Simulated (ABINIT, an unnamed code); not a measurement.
# A GW chain in ABINIT: BaO (Fm-3m), part 2 of 3

Aim: the G0W0 gap of BaO (Fm-3m) on PBE, step by step.

ABINIT 10.8.3; PBE and many-body steps on it, plane waves. Known limits of the many-body steps: not at the basis limit; no spin-orbit coupling.

So far. Step 2 (Ground state): The gap is direct, at (0.500, 0.500, 0.000).

The database entry behind the starting cell differs from later determinations by our own check (about 0.7 % short), so it need not match the best structure at ambient conditions.

## (3) Bands along the symmetry lines

Level of this step: DFT, PBE, plane waves, norm-conserving pseudopotentials (ABINIT).

The cheap functional maps the bands first; the places of the edges decide which points the dearer methods must see.

The input, run.abi:

```
acell 3*1.0 Angstrom
rprim 
  -0.000000000000 2.750000000000 2.750000000000
  2.750000000000 -0.000000000000 2.750000000000
  2.750000000000 2.750000000000 -0.000000000000
ntypat 2
znucl 56 8
natom 2
typat 1 2
xred 
  0.000000000000 0.000000000000 0.000000000000
  0.500000000000 0.500000000000 0.500000000000
pp_dirpath "pseudos"
pseudos "Ba.upf, O.upf"
ecut 36
iscf -2
irdden 1
kptopt 0
nkpt 50
kpt 
  0.00000000 0.00000000 0.00000000
  0.06250000 0.00000000 0.06250000
  0.12500000 0.00000000 0.12500000
  0.18750000 0.00000000 0.18750000
  0.25000000 0.00000000 0.25000000
  0.31250000 0.00000000 0.31250000
  0.37500000 0.00000000 0.37500000
  0.43750000 0.00000000 0.43750000
  0.50000000 0.00000000 0.50000000
  0.51562500 0.03125000 0.51562500
  0.53125000 0.06250000 0.53125000
  0.54687500 0.09375000 0.54687500
  0.56250000 0.12500000 0.56250000
  0.57812500 0.15625000 0.57812500
  0.59375000 0.18750000 0.59375000
  0.60937500 0.21875000 0.60937500
  0.62500000 0.25000000 0.62500000
  0.37500000 0.37500000 0.75000000
  0.32812500 0.32812500 0.65625000
  0.28125000 0.28125000 0.56250000
  0.23437500 0.23437500 0.46875000
  0.18750000 0.18750000 0.37500000
  0.14062500 0.14062500 0.28125000
  0.09375000 0.09375000 0.18750000
  0.04687500 0.04687500 0.09375000
  0.00000000 0.00000000 0.00000000
  0.06250000 0.06250000 0.06250000
  0.12500000 0.12500000 0.12500000
  0.18750000 0.18750000 0.18750000
  0.25000000 0.25000000 0.25000000
  0.31250000 0.31250000 0.31250000
  0.37500000 0.37500000 0.37500000
  0.43750000 0.43750000 0.43750000
  0.50000000 0.50000000 0.50000000
  0.50000000 0.46875000 0.53125000
  0.50000000 0.43750000 0.56250000
  0.50000000 0.40625000 0.59375000
  0.50000000 0.37500000 0.62500000
  0.50000000 0.34375000 0.65625000
  0.50000000 0.31250000 0.68750000
  0.50000000 0.28125000 0.71875000
  0.50000000 0.25000000 0.75000000
  0.50000000 0.21875000 0.71875000
  0.50000000 0.18750000 0.68750000
  0.50000000 0.15625000 0.65625000
  0.50000000 0.12500000 0.62500000
  0.50000000 0.09375000 0.59375000
  0.50000000 0.06250000 0.56250000
  0.50000000 0.03125000 0.53125000
  0.50000000 0.00000000 0.50000000
istwfk *1
nband 15
nbdbuf 2
tolwfr 1e-08
nstep 40
prtwf 0
prtvol 0
indata_prefix "in"
outdata_prefix "out"
tmpdata_prefix "tmp"
```

Run with:

```console
$ OMP_NUM_THREADS=1 mpirun -n 8 abinit run.abi > log
```

Numbers of over 12 decimals in the logs are rounded to 6 here.

The program printed:

```text
.Version 10.8.3 of ABINIT. v10.8.2 released Aug 2026.

 Symmetries : space group Fm -3 m (#225); Bravais cF (face-center cubic)
[... echo of the input left out ...]
== DATASET  1 ==================================================================
-   mpi_nproc: 8, omp_nthreads: 1 (-1 if OMP is not activated)

--- !DatasetInfo
iteration_state: {dtset: 1, }
dimensions: {natom: 2, nkpt: 50, mband: 15, nsppol: 1, nspinor: 1, nspden: 1, mpw: 2922, }
cutoff_energies: {ecut:  36.0, pawecutdg:  -1.0, }
electrons: {nelect:   1.60000000E+01, charge:   0.00000000E+00, occopt:   1.00000000E+00, tsmear:   1.00000000E-02, }

 Real(R)+Recip(G) space primitive vectors, cartesian coordinates (Bohr,Bohr^-1):
 R(1)=  0.0000000  5.1967468  5.1967468  G(1)= -0.0962140  0.0962140  0.0962140
 R(2)=  5.1967468  0.0000000  5.1967468  G(2)=  0.0962140 -0.0962140  0.0962140
 R(3)=  5.1967468  5.1967468  0.0000000  G(3)=  0.0962140  0.0962140 -0.0962140
 Unit cell volume ucvol=  2.8068854E+02 bohr^3
 Angles (23,13,12)=  6.00000000E+01  6.00000000E+01  6.00000000E+01 degrees

 getcut: wavevector=  0.0000  0.0000  0.0000  ngfft=  40  40  40
         ecut(hartree)=     36.000   => boxcut(ratio)=   2.01510

--- Pseudopotential description ------------------------------------------------
- Ba Generated using ONCVPSP code by D. R. Hamann
- 56.00000  10.00000  171031                  znucl, zion, pspdat
12 -101130 2 -1 1958                          pspcod,pspxc,lmax,lloc,mmax
     nproj     2     2     2
  pspatm : epsatm=   26.75150155
         --- l  ekb(1:nproj) -->
             0    6.667868    0.674319
             1    5.008801    0.408242
             2    2.532546    0.415477
 pspatm: atomic psp has been read  and splines computed

- O Generated using ONCVPSP code by D. R. Hamann
-  8.00000   6.00000  171031                  znucl, zion, pspdat
12 -101130 2 -1 936                           pspcod,pspxc,lmax,lloc,mmax
     nproj     2     2     1
  pspatm : epsatm=    6.19545534
         --- l  ekb(1:nproj) -->
[...]
2   -1.331955
 pspatm: atomic psp has been read  and splines computed

--------------------------------------------------------------------------------

================================================================================
 prteigrs : about to open file out_EIG
 Non-SCF case, kpt    1 (  0.00000  0.00000  0.00000), residuals and eigenvalues=
  3.12E-09  7.39E-09  1.46E-09  2.67E-09  2.17E-09  3.38E-09  4.21E-09  9.98E-09
  1.07E-09  4.78E-09  3.44E-09  7.26E-09  2.80E-09  2.11E-09  1.78E-09
 -7.3980E-01 -3.4032E-01 -1.6861E-01 -1.6861E-01 -1.6861E-01  1.9608E-01
  1.9608E-01  1.9608E-01  3.4664E-01  3.8498E-01  3.8498E-01  3.8498E-01
[...]
Non-SCF case, kpt    2 (  0.06250  0.00000  0.06250), residuals and eigenvalues=
  2.95E-09  1.83E-09  4.91E-09  2.98E-09  8.27E-09  3.44E-09  1.90E-09  1.87E-09
[...]
2.94E-09  5.54E-09  4.59E-09  3.88E-09  1.44E-09  1.26E-09  1.38E-09  2.90E-09
  5.30E-09  6.84E-09  8.82E-09  6.75E-09  1.56E-09  3.31E-09  3.21E-09
[...]
Non-SCF case, kpt   49 (  0.50000  0.03125  0.53125), residuals and eigenvalues=
[...]
Non-SCF case, kpt   50 (  0.50000  0.00000  0.50000), residuals and eigenvalues=
[...]
-7.2681E-01 -3.4765E-01 -2.2606E-01 -1.9131E-01 -1.9131E-01  2.0437E-01
  2.0437E-01  2.1221E-01  2.8345E-01  4.3583E-01  5.4353E-01  5.5809E-01
[...]
--- !ResultsGS
iteration_state: {dtset: 1, }
comment   : Summary of ground state results
lattice_vectors:
- [ -0.0000000,   5.1967468,   5.1967468, ]
- [  5.1967468,  -0.0000000,   5.1967468, ]
- [  5.1967468,   5.1967468,  -0.0000000, ]
lattice_lengths: [   7.34931,    7.34931,    7.34931, ]
lattice_angles: [ 60.000,  60.000,  60.000, ] # degrees, (23, 13, 12)
lattice_volume:   2.8068854E+02
convergence: {deltae:  0.000E+00, res2:  0.000E+00, residm:  9.981E-09, diffor:  0.000E+00, }
etotal    :  -4.47291027E+01
entropy   :   0.00000000E+00
fermie    :   2.12211073E-01
cartesian_stress_tensor: null
pressure_GPa: null
xred      :
- [  0.0000E+00,   0.0000E+00,   0.0000E+00, Ba]
- [  5.0000E-01,   5.0000E-01,   5.0000E-01,  O]
cartesian_forces: null
force_length_stats: {min: null, max: null, mean: null, }

 Integrated electronic density in atomic spheres:
 ------------------------------------------------
 Atom  Sphere_radius  Integrated_density
[...]
================================================================================

 ----iterations are completed or convergence reached----

 Mean square residual over all n,k,spin=   44.199E-10; max=  99.812E-10
 reduced coordinates (array xred) for    2 atoms
       0.000000000000      0.000000000000      0.000000000000
       0.500000000000      0.500000000000      0.500000000000

 cartesian coordinates (angstrom) at end:
    1      0.000000     0.000000     0.000000
    2      2.750000     2.750000     2.750000
 length scales=  1.889726125908  1.889726125908  1.889726125908 bohr
              =  1.000000000000  1.000000000000  1.000000000000 angstroms
 prteigrs : about to open file out_EIG
 Eigenvalues (hartree) for nkpt=  50  k points:
 kpt#   1, nband= 15, wtk=  1.00000, kpt=  0.0000  0.0000  0.0000 (reduced coord)
[...]
kpt#   2, nband= 15, wtk=  1.00000, kpt=  0.0625  0.0000  0.0625 (reduced coord)
[...]
kpt#   3, nband= 15, wtk=  1.00000, kpt=  0.1250  0.0000  0.1250 (reduced coord)
[...]
kpt#  49, nband= 15, wtk=  1.00000, kpt=  0.5000  0.0313  0.5313 (reduced coord)
  -0.72680   -0.34797   -0.22577   -0.19169   -0.19055    0.20248    0.20414    0.21202
   0.28536    0.43743    0.54227    0.54454    0.57541    0.59019    0.70604
 kpt#  50, nband= 15, wtk=  1.00000, kpt=  0.5000  0.0000  0.5000 (reduced coord)
  -0.72681   -0.34765   -0.22606   -0.19131   -0.19131    0.20437    0.20437    0.21221
   0.28345    0.43583    0.54353    0.55809    0.57537    0.57537    0.71422

== END DATASET(S) ==============================================================
================================================================================

 -outvars: echo values of variables after computation  --------
            nband          15
             nkpt          50
          spgroup         225
 [... the other variables as echoed above ...]

 Calculation completed.
```

Numbers from this step:

```yaml
gap: 1.939 eV
k_of_the_valence_top: 0.5, 0, 0.5
k_of_the_conduction_bottom: 0.5, 0, 0.5
least_direct_gap: 1.939 eV
```

The gap is 1.939 eV, as in the run before at this level.

Electronic bands along the path, in eV, zero at the top of the highest filled band; v1 is the highest filled band, c1 the lowest empty one:

| point | v4 | v3 | v2 | v1 | c1 | c2 | c3 | c4 |
| --- | --- | --- | --- | --- | --- | --- | --- | --- |
| Γ | -10.36 | -0.44 | -0.44 | -0.44 | 3.66 | 4.70 | 4.70 | 4.70 |
| X | -10.98 | -0.21 | -0.21 | 0.00 | 1.94 | 6.08 | 9.02 | 9.41 |
| U | -10.81 | -0.99 | -0.81 | -0.16 | 3.39 | 6.59 | 7.12 | 8.67 |
| jump to K | -10.81 | -0.99 | -0.81 | -0.16 | 3.39 | 6.59 | 7.12 | 8.67 |
| Γ | -10.36 | -0.44 | -0.44 | -0.44 | 3.66 | 4.70 | 4.70 | 4.70 |
| L | -10.49 | -2.06 | -1.57 | -1.57 | 4.96 | 7.24 | 7.24 | 8.19 |
| W | -10.43 | -1.42 | -0.22 | -0.22 | 4.60 | 4.60 | 6.96 | 9.90 |
| X | -10.98 | -0.21 | -0.21 | 0.00 | 1.94 | 6.08 | 9.02 | 9.41 |

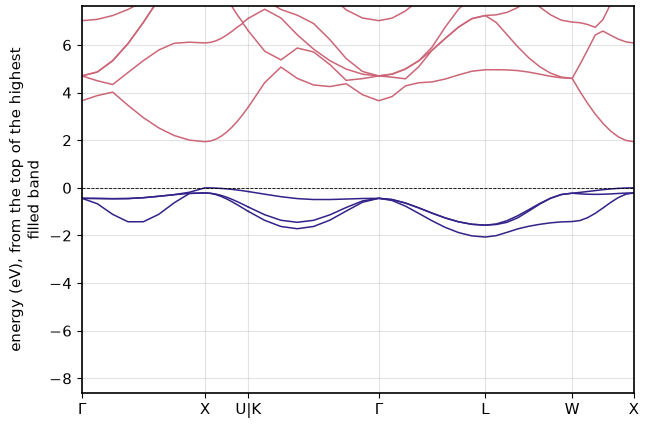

Electronic bands along the path; lines of filled and empty bands in two colours.

## (4) Empty states on the mesh, 6×6×6 mesh, 556 bands

The sums over transitions need many empty states on a uniform mesh; this step solves for them.

The input, run.abi:

```
acell 3*1.0 Angstrom
rprim 
  -0.000000000000 2.750000000000 2.750000000000
  2.750000000000 -0.000000000000 2.750000000000
  2.750000000000 2.750000000000 -0.000000000000
ntypat 2
znucl 56 8
natom 2
typat 1 2
xred 
  0.000000000000 0.000000000000 0.000000000000
  0.500000000000 0.500000000000 0.500000000000
pp_dirpath "pseudos"
pseudos "Ba.upf, O.upf"
ecut 36
ngkpt 6 6 6
nshiftk 1
shiftk 0 0 0
kptopt 1
chksymbreak 0
irdden 1
istwfk *1
nband 556
prtvol 0
optdriver 6
gwr_task "HDIAGO"
paral_kgb 0
occopt 1
indata_prefix "in"
outdata_prefix "out"
tmpdata_prefix "tmp"
```

The program printed:

```text
[banner, memory and clock lines left out]
.Version 10.8.3 of ABINIT. v10.8.2 released Aug 2026.

 Symmetries : space group Fm -3 m (#225); Bravais cF (face-center cubic)
[... echo of the input left out ...]
== DATASET  1 ==================================================================
-   mpi_nproc: 8, omp_nthreads: 1 (-1 if OMP is not activated)

--- !DatasetInfo
iteration_state: {dtset: 1, }
dimensions: {natom: 2, nkpt: 16, mband: 556, nsppol: 1, nspinor: 1, nspden: 1, mpw: 2914, }
cutoff_energies: {ecut:  36.0, pawecutdg:  -1.0, }
electrons: {nelect:   1.60000000E+01, charge:   0.00000000E+00, occopt:   1.00000000E+00, tsmear:   1.00000000E-02, }

.Using double precision arithmetic; gwpc =  8

- Reading GS density from: in_DEN

--- Pseudopotential description ------------------------------------------------
- Ba Generated using ONCVPSP code by D. R. Hamann
- 56.00000  10.00000  171031                  znucl, zion, pspdat
12 -101130 2 -1 1958                          pspcod,pspxc,lmax,lloc,mmax
     nproj     2     2     2
  pspatm : epsatm=   26.75150155
         --- l  ekb(1:nproj) -->
             0    6.667868    0.674319
             1    5.008801    0.408242
             2    2.532546    0.415477
 pspatm: atomic psp has been read  and splines computed

- O Generated using ONCVPSP code by D. R. Hamann
-  8.00000   6.00000  171031                  znucl, zion, pspdat
12 -101130 2 -1 936                           pspcod,pspxc,lmax,lloc,mmax
     nproj     2     2     1
  pspatm : epsatm=    6.19545534
         --- l  ekb(1:nproj) -->
             0    6.056735    0.824024
             1   -4.717130   -1.149271
             2   -1.331955
 pspatm: atomic psp has been read  and splines computed

   5.27151310E+02                                ecore*ucvol(ha*bohr**3)

 Total charge density [el/Bohr^3]
)     Maximum=    9.1694E-01  at reduced coord.    0.4500    0.5500    0.5500
)     Minimum=    4.0572E-04  at reduced coord.    0.0000    0.0000    0.0000
   Integrated=    1.6000E+01

 === KS gaps after direct diagonalization ===
 Direct band gap semiconductor
 Fundamental gap:     1.938 (eV)
   VBM:     5.775 (eV) at k: [ 5.0000E-01,  5.0000E-01,  0.0000E+00]
   CBM:     7.713 (eV) at k: [ 5.0000E-01,  5.0000E-01,  0.0000E+00]
 Direct gap:         1.938 (eV) at k: [ 5.0000E-01,  5.0000E-01,  0.0000E+00]

== END DATASET(S) ==============================================================

 -outvars: echo values of variables after computation  --------
           etotal      0.0000000000E+00
            nband         556
             nkpt          16
          spgroup         225
 [... the other variables as echoed above ...]

 Calculation completed.
```

This step gave:

- gap: 1.938 eV
- k of the valence top: 0.5, 0.5, 0
- k of the conduction bottom: 0.5, 0.5, 0
- least direct gap: 1.938 eV
- k points computed: 16
- lowest point of the top converged band, above the valence top: 304.5734 eV

On this mesh the gap is 1.938 eV.

## (5) Screening, 6×6×6 mesh, 548 bands, screening to 381 eV

The RPA dielectric matrix is built and inverted for each q.

This step: RPA screening on PBE, plane waves, norm-conserving pseudopotentials.

Edit run.abi of step 4 so:

```diff
@@ -20,10 +20,11 @@
 chksymbreak 0
-irdden 1
 istwfk *1
-nband 556
-prtvol 0
-optdriver 6
-gwr_task "HDIAGO"
-paral_kgb 0
 occopt 1
+irdwfk 1
+optdriver 3
+nband 548
+ecuteps 14
+inclvkb 2
+awtr 1
+symchi 1
 indata_prefix "in"
```

The program printed:

```text
.Version 10.8.3 of ABINIT. v10.8.2 released Aug 2026.

 Symmetries : space group Fm -3 m (#225); Bravais cF (face-center cubic)
[... echo of the input left out ...]
== DATASET  1 ==================================================================
-   mpi_nproc: 8, omp_nthreads: 1 (-1 if OMP is not activated)

--- !DatasetInfo
iteration_state: {dtset: 1, }
dimensions: {natom: 2, nkpt: 16, mband: 548, nsppol: 1, nspinor: 1, nspden: 1, mpw: 2914, }
cutoff_energies: {ecut:  36.0, pawecutdg:  -1.0, }
electrons: {nelect:   1.60000000E+01, charge:   0.00000000E+00, occopt:   1.00000000E+00, tsmear:   1.00000000E-02, }

 SCREENING: Calculation of the susceptibility and dielectric matrices

 Based on a program developped by R.W. Godby, V. Olevano, G. Onida, and L. Reining.
 Incorporated in ABINIT by V. Olevano, G.-M. Rignanese, and M. Torrent.
.Using double precision arithmetic ; gwpc =  8

[... cell and pseudopotentials left out ...]
--------------------------------------------------------------------------------

 ==== K-mesh for the wavefunctions ====
 Number of points in the irreducible wedge :    16
[... list of points left out ...]
 Together with 48 symmetry operations and time-reversal symmetry
 yields   216 points in the full Brillouin Zone.

 ==== Q-mesh for the screening function ====
 Number of points in the irreducible wedge :    16
[... list of points left out ...]
 Together with 48 symmetry operations and time-reversal symmetry
 yields   216 points in the full Brillouin Zone.

 setmesh: FFT mesh size selected  =    36x   36x   36
          total number of points  =        46656

 vcoul_init : cutoff-mode = AUXILIARY_FUNCTION
 q-points for optical limit:   1
     1)      0.000010    0.000020    0.000030

- screening: taking advantage of time-reversal symmetry
- Maximum band index for partially occupied states nbvw = 8
- Remaining bands to be divided among processors   nbcw = 540
- Number of bands treated by each node ~67

 Number of electrons calculated from density =   16.0000; Expected =   16.0000
 average of density, n =  0.057003
 r_s =    1.6119
 omega_plasma =   23.0305 [eV]

 calculating chi0 at frequencies [eV] :
  1    0.000000E+00    0.000000E+00
  2    0.000000E+00    2.303049E+01

--------------------------------------------------------------------------------
  q-point number  1        q = ( 0.000000, 0.000000, 0.000000) [r.l.u.]
--------------------------------------------------------------------------------
[... chi0 elements left out ...]
 For q-point:  0.000010 0.000020 0.000030
  dielectric constant =   4.0115
  dielectric constant without local fields =   4.4942

  Average fulfillment of the sum rule on Im[epsilon] for q-point    1 :    100.47  [%]
[... wings left out ...]
  q-point number  2        q = ( 0.166667, 0.000000, 0.000000) [r.l.u.]
--------------------------------------------------------------------------------
[... chi0 elements left out ...]
  Average fulfillment of the sum rule on Im[epsilon] for q-point    2 :    105.41  [%]

 [... 14 further q-points ...]
```

Numbers from this step:

```yaml
eps_infinity_with_local_fields_on_this_mesh_along_the_program_s_q_direction: 4.011
the_same_without_local_fields: 4.494
plasma_frequency: 23.03 eV
plane_waves_in_the_screening_matrix: 725
```

Local fields lower ε∞ by 11 %.

(Part 2 of 3 ends here.)

[Paths, hosts, dates, memory and timing lines, banners, echoed tables and standing remarks are left out of the program output.]

[Logs are printed without paths, hosts, clocks, repeated set-up lines and the standing remarks that a program may print on its own settings, such as how far it seeks lower states.]

[Runs of the session that timed out or met a known fault of the program may be left out.]

[Hosts, paths, dates, database ids (printed as entryN), source tags and the programs' standing remarks are cut or masked in the printed files.]

[G0W0 gaps are taken among the corrected bands and points alone; a level outside them can change the order at an edge.]

[Where the unnamed code stands beside ABINIT at settings called matched, ABINIT's density can come from a denser mesh and the files from another edition; pairs whose starting gaps differed by over 0.03 eV were left out, so agreement reads better than it is.]
